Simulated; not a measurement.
# Ca3P2: a relaxation

The task: find the equilibrium cell of Ca3P2.

Computed with an electronic-structure code (DFT PBEsol, scalar-relativistic, plane waves, PAW, unless a step's input says otherwise).

### Step 1. The system as given

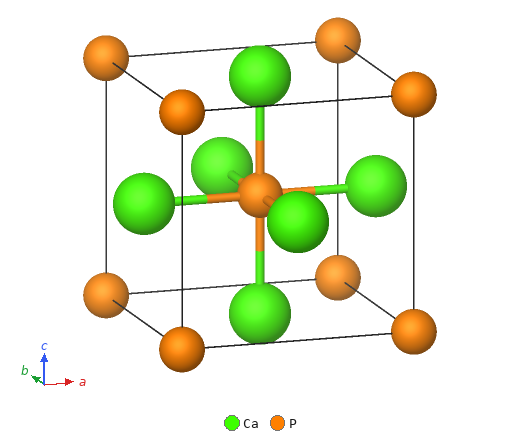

The starting structure, seen slightly off an axis (calcium green, phosphorus orange). Atoms on the faces are drawn again on the opposite ones.

Coordinates:

```cif
data_structure
_symmetry_space_group_name_H-M 'Pm-3m'
_symmetry_Int_Tables_number 221
_cell_length_a 5.3100
_cell_length_b 5.3100
_cell_length_c 5.3100
_cell_angle_alpha 90.000
_cell_angle_beta 90.000
_cell_angle_gamma 90.000
_cell_volume 149.72
loop_
_atom_site_label
_atom_site_type_symbol
_atom_site_symmetry_multiplicity
_atom_site_Wyckoff_symbol
_atom_site_fract_x
_atom_site_fract_y
_atom_site_fract_z
_atom_site_occupancy
Ca1 Ca 3 c 0.00000 0.50000 0.50000 1
P1 P 1 a 0.00000 0.00000 0.00000 1
P2 P 1 b 0.50000 0.50000 0.50000 1
```

Source of the structure: the Materials Project (structure only).

### Step 2. A first look at the start

The input, input.yaml:

```yaml
crystal:
  lattice:
    - [5.31, 0.0, 0.0]
    - [0.0, 5.31, 0.0]
    - [0.0, 0.0, 5.31]
  atoms:
    - { symbol: Ca, position: [0.0, 0.5, 0.5] }
    - { symbol: Ca, position: [0.5, 0.0, 0.5] }
    - { symbol: Ca, position: [0.5, 0.5, 0.0] }
    - { symbol: P, position: [0.0, 0.0, 0.0] }
    - { symbol: P, position: [0.5, 0.5, 0.5] }
basis:
  ecutwfc: 420
kpoints:
  mp_grid: { grid: [4, 4, 4] }
hamiltonian:
  xc: pbesol
scf:
  occupations: { method: gaussian, width: 0.1 }
output:
  forces: true
  stress: true
  eigenvalues: true
```

Started as:

```sh
dft run input.yaml --threads 4 --pin off --max-ram 9216MiB --backend cpu --events-out ev --progress --plain --runs-dir out
```

Log, shortened:

```text
[...]
SCF converged after 7 iterations
Free energy (F): -6864.945602 eV
[...]
E sigma→0 (E₀):  -6864.945404 eV
Entropy (-TS):   -0.000395 eV (-0.079 meV/atom)
Fermi energy:    5.513569 eV
[...]
--- Forces (eV/Å), atoms counted from 1 ---
  atom   1  Ca     0.00000000    -0.00000000    -0.00000000
  atom   2  Ca    -0.00000000    -0.00000000     0.00000000
  atom   3  Ca    -0.00000000    -0.00000000    -0.00000000
  atom   4  P     -0.00000000     0.00000000    -0.00000000
  atom   5  P      0.00000000    -0.00000000     0.00000000
[...]
--- Stress (GPa, compression-positive) ---
       -1.504939       0.000000       0.000000
        0.000000      -1.504939       0.000000
        0.000000       0.000000      -1.504939
  P = ⅓ Tr σ = -1.5049 GPa (-15.049 kbar)
--- Band table (eV; the first three rows and the last of 10) ---
  k-point 0: bands = ["-35.5647", "-35.5376", "-35.5376", "-16.7546", "-16.7546", "-16.7546", "-16.6683", "-16.6683", "-16.6683", "-16.5816", "-16.5816", "-16.5816", "-4.5953", "-2.8974", "3.6865", "3.6865", "3.6865", "5.3551", "5.3551", "5.3551", "5.6395", "6.2979", "6.2979", "6.4352", "6.4352"]
[...]
```

It took 1.7 s on 4 threads of Arm Neoverse V2, shared host; peak memory 0.39 GiB.

From the probe: pressure -1.5 GPa, largest force 0.00 eV/Å, gap on this mesh 0.28 eV. The gap decides the next run's mesh: 8×8×8 points and a smearing of 0.01 eV.

### Step 3. Full relaxation

Changes to input.yaml since step 2:

```diff
@@ -14,3 +14,3 @@
 kpoints:
-  mp_grid: { grid: [4, 4, 4] }
+  mp_grid: { grid: [8, 8, 8] }
 hamiltonian:
@@ -18,3 +18,3 @@
 scf:
-  occupations: { method: gaussian, width: 0.1 }
+  occupations: { method: gaussian, width: 0.01 }
 output:
@@ -23 +23,10 @@
   eigenvalues: true
+  write_density: true
+  write_potential: true
+  elf: true
+  volumetric_format: npy
+relax:
+  adjacent_minimum: "off"
+  f_tol: 0.005
+  max_steps: 80
+  cell: { stress_tol: 0.05 }
```

Started as:

```sh
dft run input.yaml --threads 4 --pin off --max-ram 9216MiB --backend cpu --events-out ev --progress --plain --runs-dir out
```

Log:

```text
Warning: RAYON_NUM_THREADS=4 ignored (pool sized by the plan → 4); use --threads N
Engine: dft, aarch64-unknown-linux-gnu
Pseudopotentials: kind: paw
Pseudopotential: Ca, paw, valence charge 10, recommended cutoff 420 eV (normal), Ca.paw
Pseudopotential: P, paw, valence charge 5, recommended cutoff 420 eV (normal), P.paw
Functional definition: PBEsol
  exchange = pbesol_x
  correlation = pbesol_c
Crystal: 5 atoms, lattice volume = 149.721 Å³
Basis set: ecut = 420 eV, 2945 PW (Γ), exchange–correlation on 72×72×72 points (8 copies of the dense FFT grid, shifted against one another)
Bands: 25, of which v1, the nominal top of the filled ones, is band 20 counted from 1 (19 counted from 0)
Symmetry: 48 space group operations
Space group: Pm-3m (ITA 221), of the structure as read, at distance tolerance 5.3e-5 Å
k-points: 35 of 512
Non-local potential: Ca, projectors of the file, l = 0: 3, l = 1: 2, l = 2: 2
Non-local potential: P, projectors of the file, l = 0: 2, l = 1: 2, l = 2: 2
PAW form: soft (Blöchl's): semilocal exchange-correlation on the pseudo side does not see the compensation charge
PAW frozen core: Ca, regenerated for the run's functional, and the local potential with it (the file was generated under x = pbe(κ = 0.804, μ = 0.2195149727645171), c = pbe(β = 0.06672455060314922))
PAW frozen core: P, regenerated for the run's functional, and the local potential with it (the file was generated under x = pbe(κ = 0.804, μ = 0.2195149727645171), c = pbe(β = 0.06672455060314922))
PAW one-centre angular grid: Ca, 110 points (default); XC on 64 Gauss nodes
PAW one-centre angular grid: P, 110 points (default); XC on 64 Gauss nodes
Initial density: superposition of atomic densities (neutral atoms: chi_scale 0, normalization atom), corrected by the library's trained network
Initial wavefunctions: pseudopotential atomic-orbital guess
Functional: x = pbesol(κ = 0.804, μ = 0.12345679012345678), c = pbesol(β = 0.046)
SCF iter   1: F=—  HF=-6864.967482 eV  |F-HF|=—  |Δ(HF+E_count)|=         —  Δρ=3.26e-3  dr2=3.37e-2  ethr=1.77e-3  ⟨swp⟩=12.4  Hψ=5834  notcnv=0
preconditioner: auto → Resta (q_TF=auto, 2.190 Å⁻¹)  ε∞=5.9  [insulator: Δε(μ)=0.228 eV  Ē_g=5.484 eV  σ=0.010 eV  W_gap=1.00  n_scr=26 (ndim 8)  ℏωp=12.1 eV  f_vac=0.000  D(μ)=0.00/eV (n_scr^D=0)  ε∞_Penn≈5.9]
SCF iter   2: F=—  HF=-6864.958884 eV  |F-HF|=—  |Δ(HF+E_count)|=   8.60e-3  Δρ=1.45e-3  dr2=6.08e-3  ethr=8.42e-5  ⟨swp⟩=2.4  Hψ=1519  notcnv=0  defer=35
SCF iter   3: F=—  HF=-6864.957409 eV  |F-HF|=—  |Δ(HF+E_count)|=   1.48e-3  Δρ=3.83e-4  dr2=2.71e-4  ethr=1.52e-5  ⟨swp⟩=2.5  Hψ=1291  notcnv=0  defer=35
SCF iter   4: F=—  HF=-6864.957432 eV  |F-HF|=—  |Δ(HF+E_count)|=   2.35e-5  Δρ=1.34e-4  dr2=5.32e-5  ethr=6.78e-7  ⟨swp⟩=3.0  Hψ=1679  notcnv=0  defer=35
SCF iter   5: F=—  HF=-6864.957348 eV  |F-HF|=—  |Δ(HF+E_count)|=   8.47e-5  Δρ=4.34e-5  dr2=4.61e-6  ethr=1.33e-7  ⟨swp⟩=2.0  Hψ=1141  notcnv=0  defer=35
SCF iter   6: F=—  HF=-6864.957347 eV  |F-HF|=—  |Δ(HF+E_count)|=   4.19e-7  Δρ=1.20e-5  dr2=2.97e-7  ethr=1.15e-8  ⟨swp⟩=2.6  Hψ=1437  notcnv=0  defer=35
SCF iter   7: F=-6864.957347 eV  HF=-6864.957347 eV  |F-HF|=1.04e-8  |Δ(HF+E_count)|=   9.80e-8  Δρ=2.84e-6  dr2=2.96e-8  ethr=2.50e-10  ⟨swp⟩=15.8  Hψ=6439  notcnv=0
SCF 1 converged in 7 iterations: F = -6864.957347 eV  dr2 = 2.96e-8
relax step   1: F+E_penalty+E_count = -6864.95734729 eV  Δ(F+E_penalty+E_count) = +0.000e0 eV  max|allowed force component| = 3.371e-29 eV/Å  Δτ_max = 0.0000 Å  P = -1.501 GPa  Ω = 149.721 Å³  (7 SCF iters, dr2 threshold 1.00e-7 eV, accepted)
Crystal: 5 atoms, lattice volume = 144.360 Å³
Basis set: ecut = 420 eV, 2801 PW (Γ), exchange–correlation on 72×72×72 points (8 copies of the dense FFT grid, shifted against one another)
Initial density: handed on by an earlier stage of this run
Initial wavefunctions: those handed on with the density
iter 1 solved again at ethr=6.70e-5 eV; its pass at ethr=3.10e-3 eV (dr2=2.68e-2 eV) is discarded
SCF iter   1: F=—  HF=-6864.991653 eV  |F-HF|=—  |Δ(HF+E_count)|=         —  Δρ=2.03e-3  dr2=2.62e-2  ethr=6.70e-5  ⟨swp⟩=2.0  Hψ=5634  notcnv=0
preconditioner: auto → Resta (q_TF=auto, 2.203 Å⁻¹)  ε∞=5.9  [insulator: Δε(μ)=0.350 eV  Ē_g=5.595 eV  σ=0.010 eV  W_gap=1.00  n_scr=26 (ndim 8)  ℏωp=12.4 eV  f_vac=0.000  D(μ)=0.00/eV (n_scr^D=0)  ε∞_Penn≈5.9]
SCF iter   2: F=—  HF=-6864.985905 eV  |F-HF|=—  |Δ(HF+E_count)|=   5.75e-3  Δρ=7.38e-4  dr2=3.17e-3  ethr=6.56e-5  ⟨swp⟩=2.4  Hψ=1241  notcnv=0
SCF iter   3: F=—  HF=-6864.985071 eV  |F-HF|=—  |Δ(HF+E_count)|=   8.34e-4  Δρ=4.01e-4  dr2=6.75e-4  ethr=7.93e-6  ⟨swp⟩=2.7  Hψ=1391  notcnv=0
SCF iter   4: F=—  HF=-6864.984883 eV  |F-HF|=—  |Δ(HF+E_count)|=   1.88e-4  Δρ=1.06e-4  dr2=3.28e-5  ethr=1.69e-6  ⟨swp⟩=2.4  Hψ=1315  notcnv=0
SCF iter   5: F=—  HF=-6864.984812 eV  |F-HF|=—  |Δ(HF+E_count)|=   7.14e-5  Δρ=2.98e-5  dr2=1.63e-6  ethr=8.20e-8  ⟨swp⟩=2.5  Hψ=1365  notcnv=0
SCF iter   6: F=-6864.984812 eV  HF=-6864.984812 eV  |F-HF|=1.45e-8  |Δ(HF+E_count)|=   5.45e-7  Δρ=5.72e-6  dr2=6.63e-8  ethr=1.25e-9  ⟨swp⟩=13.2  Hψ=6738  notcnv=0
SCF 2 converged in 6 iterations: F = -6864.984812 eV  dr2 = 6.63e-8
relax step   2: F+E_penalty+E_count = -6864.98481209 eV  Δ(F+E_penalty+E_count) = -2.746e-2 eV  max|allowed force component| = 5.897e-30 eV/Å  Δτ_max = 0.0000 Å  P = -0.083 GPa  Ω = 144.360 Å³  energy of the carried Pulay correction = +2.465e-4 eV  (6 SCF iters, dr2 threshold 5.00e-7 eV, accepted)
Crystal: 5 atoms, lattice volume = 144.058 Å³
iter 1 solved again at ethr=2.41e-7 eV; its pass at ethr=3.10e-3 eV (dr2=9.65e-5 eV) is discarded
SCF iter   1: F=—  HF=-6864.984992 eV  |F-HF|=—  |Δ(HF+E_count)|=         —  Δρ=1.20e-4  dr2=9.08e-5  ethr=2.41e-7  ⟨swp⟩=3.0  Hψ=5644  notcnv=0
preconditioner: auto → Resta (q_TF=auto, 2.204 Å⁻¹)  ε∞=5.9  [insulator: Δε(μ)=0.379 eV  Ē_g=5.602 eV  σ=0.010 eV  W_gap=1.00  n_scr=26 (ndim 8)  ℏωp=12.4 eV  f_vac=0.000  D(μ)=0.00/eV (n_scr^D=0)  ε∞_Penn≈5.9]
SCF iter   2: F=—  HF=-6864.984906 eV  |F-HF|=—  |Δ(HF+E_count)|=   8.60e-5  Δρ=4.33e-5  dr2=1.12e-5  ethr=2.27e-7  ⟨swp⟩=2.0  Hψ=1041  notcnv=0
SCF iter   3: F=—  HF=-6864.984901 eV  |F-HF|=—  |Δ(HF+E_count)|=   4.64e-6  Δρ=2.35e-5  dr2=2.41e-6  ethr=2.81e-8  ⟨swp⟩=2.0  Hψ=1087  notcnv=0
SCF iter   4: F=—  HF=-6864.984900 eV  |F-HF|=—  |Δ(HF+E_count)|=   6.49e-7  Δρ=6.09e-6  dr2=1.00e-7  ethr=6.03e-9  ⟨swp⟩=2.1  Hψ=1105  notcnv=0
SCF iter   5: F=-6864.984900 eV  HF=-6864.984900 eV  |F-HF|=9.01e-10  |Δ(HF+E_count)|=   1.15e-9  Δρ=1.36e-6  dr2=3.49e-9  ethr=4.30e-11  ⟨swp⟩=10.5  Hψ=5910  notcnv=0
SCF 3 converged in 5 iterations: F = -6864.984900 eV  dr2 = 3.49e-9
relax step   3: F+E_penalty+E_count = -6864.98490022 eV  Δ(F+E_penalty+E_count) = -8.813e-5 eV  max|allowed force component| = 6.179e-29 eV/Å  Δτ_max = 0.0000 Å  P = +0.005 GPa  Ω = 144.058 Å³  energy of the carried Pulay correction = +2.607e-4 eV  (5 SCF iters, dr2 threshold 1.72e-8 eV, accepted)
Initial wavefunctions: pseudopotential atomic-orbital guess (no wavefunctions were taken with the density)
iter 1 solved again at ethr=1.70e-6 eV; its pass at ethr=3.10e-3 eV (dr2=6.79e-4 eV) is discarded
SCF iter   1: F=—  HF=-6864.984765 eV  |F-HF|=—  |Δ(HF+E_count)|=         —  Δρ=1.85e-5  dr2=7.55e-8  ethr=1.70e-6  ⟨swp⟩=3.2  Hψ=7966  notcnv=0
eigensolver tolerance schedule: the retry pair's looser diagonalisation over-reported the residual by 8997.44 of it (diagonalisation noise at an unbounded share of the residual, at the tolerance the schedule requests for it); recorded, not acted on — ethr = c·dr2/N_el stays at c = 1.0e-1
preconditioner: auto → Resta (q_TF=auto, 2.204 Å⁻¹)  ε∞=5.9  [insulator: Δε(μ)=0.380 eV  Ē_g=5.602 eV  σ=0.010 eV  W_gap=1.00  n_scr=26 (ndim 8)  ℏωp=12.4 eV  f_vac=0.000  D(μ)=0.00/eV (n_scr^D=0)  ε∞_Penn≈5.9]
SCF iter   2: F=—  HF=-6864.984698 eV  |F-HF|=—  |Δ(HF+E_count)|=   6.69e-5  Δρ=1.00e-5  dr2=3.69e-8  ethr=1.89e-10  ⟨swp⟩=3.9  Hψ=1885  notcnv=0
SCF iter   3: F=—  HF=-6864.984698 eV  |F-HF|=—  |Δ(HF+E_count)|=   5.18e-8  Δρ=4.51e-6  dr2=5.12e-9  ethr=9.23e-11  ⟨swp⟩=2.0  Hψ=1102  notcnv=0
SCF iter   4: F=—  HF=-6864.984698 eV  |F-HF|=—  |Δ(HF+E_count)|=   1.65e-8  Δρ=3.75e-7  dr2=3.19e-10  ethr=1.28e-11  ⟨swp⟩=2.0  Hψ=1155  notcnv=0
SCF iter   5: F=—  HF=-6864.984698 eV  |F-HF|=—  |Δ(HF+E_count)|=  2.73e-11  Δρ=1.40e-7  dr2=5.18e-11  ethr=1.00e-12  ⟨swp⟩=2.0  Hψ=1137  notcnv=0
SCF iter   6: F=-6864.984698 eV  HF=-6864.984698 eV  |F-HF|=3.64e-12  |Δ(HF+E_count)|=  5.46e-12  Δρ=4.46e-8  dr2=7.51e-12  ethr=1.00e-12  ⟨swp⟩=7.9  Hψ=4457  notcnv=0
SCF 4 converged in 6 iterations: F = -6864.984698 eV  dr2 = 7.51e-12
relax step   4: F+E_penalty+E_count = -6864.98469834 eV  Δ(F+E_penalty+E_count) = +2.019e-4 eV  max|allowed force component| = 2.369e-29 eV/Å  Δτ_max = 0.0000 Å  P = +0.002 GPa  Ω = 144.058 Å³  stress off target by 1.73e-3 GPa  SCF on the basis re-selected at this cell (its energy is not comparable with the rows above)  (6 SCF iters)
basis re-selected at this cell: Δ(F+E_penalty+E_count) = +2.019e-4 eV, ΔP = -0.003 GPa vs the last step (what re-selecting the basis moved, of the pressure what is left beyond the Pulay correction that the steps carried, after the strain that the cell walked since its last selection, with what the two solves' SCF thresholds leave and, on support functions, any second-order correction that the steps lacked; it is no measure of the basis error at this ecutwfc). This SCF's stress stands 1.73e-3 GPa from its target on what of the cell is left free (relax.cell.stress_tol is 5.00e-2 GPa) and its largest allowed force component is 2.37e-29 eV/Å (relax.f_tol is 5.00e-3 eV/Å): within both
SCF converged after 6 iterations
Free energy (F): -6864.984698 eV
Harris-Foulkes:  -6864.984698 eV  (|F-HF|=3.64e-12)
Internal energy: -6864.984698 eV  (E = F + TS)
E sigma→0 (E₀):  -6864.984698 eV
Fermi energy:    5.864164 eV
--- Per-component energies (eV) ---
  E_band       = -468.933528
  E_kinetic    = 972.589022
  E_local      = -2686.342213  (includes V_loc(G=0)·N_el)
  E_nonlocal   = 262.662076
  E_hartree    = 911.605756
  E_xc         = -528.559681
  E_vxc        = -631.081123  (∫ρ·V_xc dr)
  E_paw        = -3618.838263  (= ΣΔE_a)
  E_vpaw       = -209.972752  (= ΣTr[D̂ρ^β])
  E_aug_tail   = -0.000012  (compensation charges beyond the density's cutoff)
  E_ewald      = -2178.549959
  E_core_change = 0.448575  (= ΣΔE_core)
  E_smearing   = -0.000000  (= −TS)
  E_closure    = -0.000000  (closes the sum)
  Σ components = -6864.984698   (vs F -6864.984698, Δ=0.00e0)
--- Forces (eV/Å), atoms counted from 1 ---
  atom   1  Ca    -0.00000000     0.00000000    -0.00000000
  atom   2  Ca     0.00000000    -0.00000000     0.00000000
  atom   3  Ca    -0.00000000     0.00000000     0.00000000
  atom   4  P     -0.00000000    -0.00000000     0.00000000
  atom   5  P     -0.00000000    -0.00000000    -0.00000000
  max |Σ_I F_I| component: 6.06e-29 eV/Å
--- Stress (GPa, compression-positive) ---
        0.001733       0.000000      -0.000000
        0.000000       0.001733       0.000000
       -0.000000       0.000000       0.001733
  P = ⅓ Tr σ = 0.0017 GPa (0.017 kbar)
--- Band table (eV; the first three rows and the last of 35) ---
  k-point 0: bands = ["-35.1249", "-35.0923", "-35.0923", "-16.3393", "-16.3393", "-16.3393", "-16.2284", "-16.2284", "-16.2284", "-16.1462", "-16.1462", "-16.1462", "-4.3569", "-2.6518", "4.0181", "4.0181", "4.0181", "5.6740", "5.6740", "5.6740", "6.0540", "6.6006", "6.6006", "6.7157", "6.7157"]
  k-point 1: bands = ["-35.1238", "-35.0934", "-35.0923", "-16.3352", "-16.3352", "-16.3338", "-16.2296", "-16.2296", "-16.2288", "-16.1555", "-16.1492", "-16.1492", "-4.3030", "-2.6437", "3.7923", "4.0183", "4.0183", "5.0437", "5.4717", "5.4717", "6.4675", "6.6941", "6.7509", "6.9890", "7.0034"]
  k-point 2: bands = ["-35.1207", "-35.0964", "-35.0923", "-16.3240", "-16.3240", "-16.3174", "-16.2334", "-16.2334", "-16.2296", "-16.1810", "-16.1567", "-16.1567", "-4.1654", "-2.6274", "3.3435", "4.0213", "4.0213", "4.3240", "5.1559", "5.1559", "6.8144", "6.8436", "6.9567", "7.5504", "7.5504"]
  k-point 34: bands = ["-35.1028", "-35.1028", "-35.1028", "-16.4826", "-16.3177", "-16.3177", "-16.3177", "-16.1728", "-16.1728", "-16.1728", "-16.1254", "-16.1254", "-3.1516", "-2.5139", "2.4071", "2.4071", "2.4071", "4.3043", "4.3043", "4.3043", "7.9425", "7.9425", "7.9425", "8.2905", "8.7509"]
--- Relaxed structure (3 steps of the walk, 3 accepted, 1 SCFs on fresh bases) ---
  F+E_penalty+E_count = -6864.98469834 eV   max|allowed force component| = 2.369e-29 eV/Å   (the final SCF, on the basis selected at the relaxed cell)
  cell:  # Å, volume = 144.0578 Å³
    - [5.242183537996349, 4.012354050806741e-36, 0.0]
    - [4.012354050806741e-36, 5.242183537996349, -1.2839532962581572e-34]
    - [0.0, -1.2839532962581572e-34, 5.242183537996349]
  atoms:
    - { symbol: Ca, position: [-1.2562219603216339e-36, 0.49999999999999994, 0.49999999999999994] }
    - { symbol: Ca, position: [0.49999999999999994, 3.919790327312099e-37, 0.49999999999999994] }
    - { symbol: Ca, position: [0.49999999999999994, 0.49999999999999994, 3.7781111590894207e-38] }
    - { symbol: P, position: [1.5773614088990384e-36, -9.30359872898462e-37, 3.7781111588142877e-38] }
    - { symbol: P, position: [0.49999999999999994, 0.49999999999999994, 0.49999999999999994] }
```

It took 8.5 s on 4 threads of Arm Neoverse V2, shared host; peak memory 0.48 GiB.

The steps of the relaxation:

| step | E - E(step 1) (eV/cell) | largest force component (eV/Å) | pressure (GPa) | volume (Å³) |
| --- | --- | --- | --- | --- |
| 1 | 0.0000 | 0.0000 | -1.50 | 149.72 |
| 2 | -0.0275 | 0.0000 | -0.08 | 144.36 |
| 3 | -0.0276 | 0.0000 | 0.00 | 144.06 |
| 4 | -0.0274 | 0.0000 | 0.00 | 144.06 |

Step 1 is the start. Step 4 repeats the geometry before it on a plane-wave basis chosen anew for that cell, so its energy need not be comparable with the rows above.

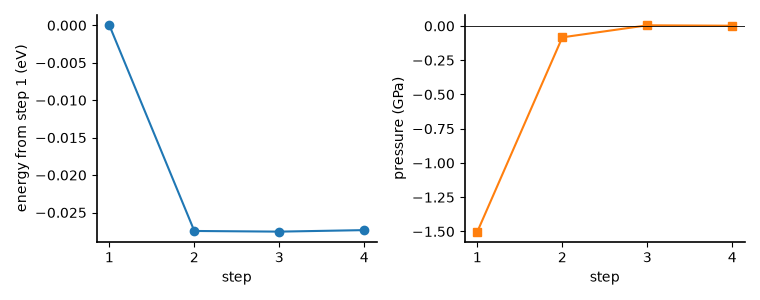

Energy and pressure along the relaxation.

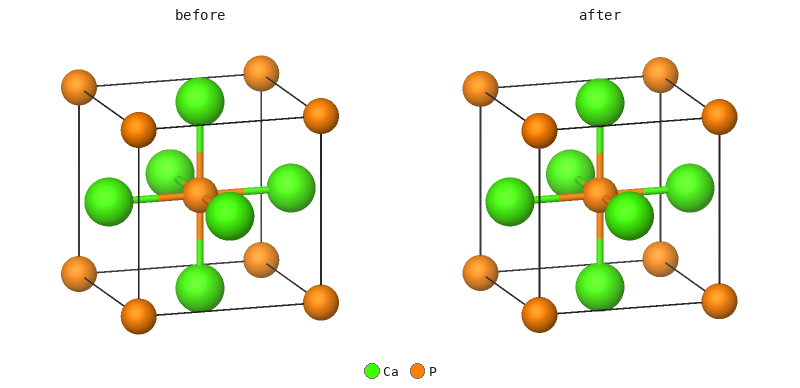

Before and after, at one scale. The change is too small to see at this scale.

|  | before | after | change |
| --- | --- | --- | --- |
| a (Å) | 5.310 | 5.242 | -1.3 % |
| b (Å) | 5.310 | 5.242 | -1.3 % |
| c (Å) | 5.310 | 5.242 | -1.3 % |
| volume (Å³/atom) | 29.94 | 28.81 | -3.8 % |
| shortest distance (Å) | 2.655 | 2.621 | -1.3 % |
| space group (0.01 Å) | Pm-3m | Pm-3m | same |

Forces and stress were held to the start's 48 operations: a distortion of lower symmetry was not tested.

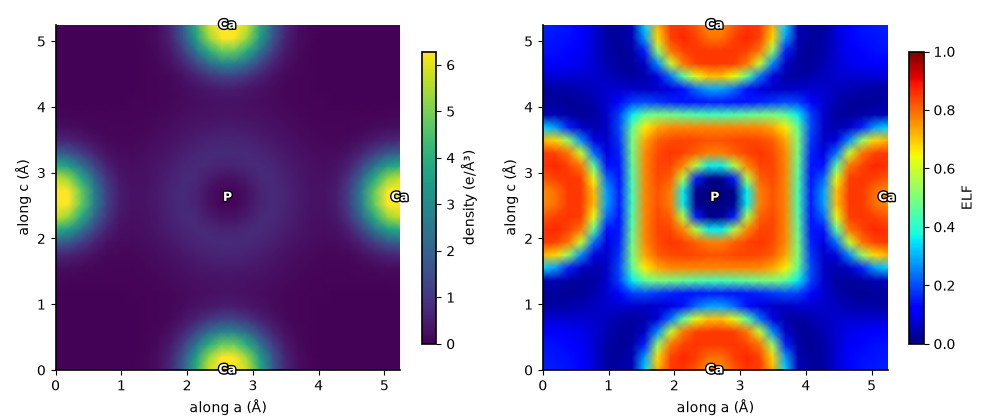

Density (left) and ELF (right) in a lattice plane of the grid's cell (edges 5.24 and 5.24 Å, at 0.500 of the third edge), which holds Ca and P. Only atoms in the plane are labelled. Both are smooth fields of the valence electrons: close to the nuclei they are not physical.

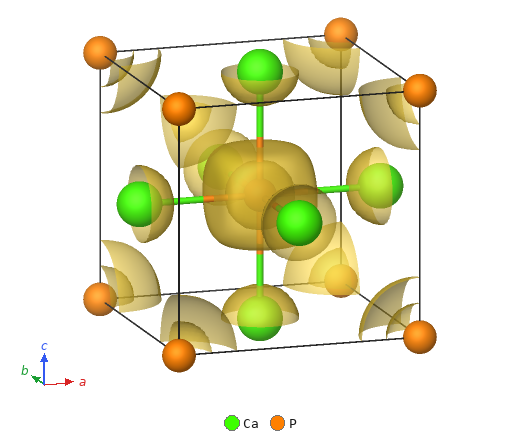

Surface of ELF = 0.79, drawn in one cell.

Outside the cores ELF peaks at 0.85 in the shell around P, 1.0 Å from P.

### Step 4. Outcome

| quantity | value |
| --- | --- |
| relaxed cell | a = 5.242 Å, b = 5.242 Å, c = 5.242 Å, α = 90.00°, β = 90.00°, γ = 90.00° |
| space group (0.01 Å) | Pm-3m (No. 221) |
| volume | 28.81 Å³/atom |
| formation energy (elements from runs with the same settings, not shown) | -0.74 eV/atom |
| gap on the mesh | 0.38 eV |

What this shows: The relaxed volume is 3.8 % smaller than at the start.
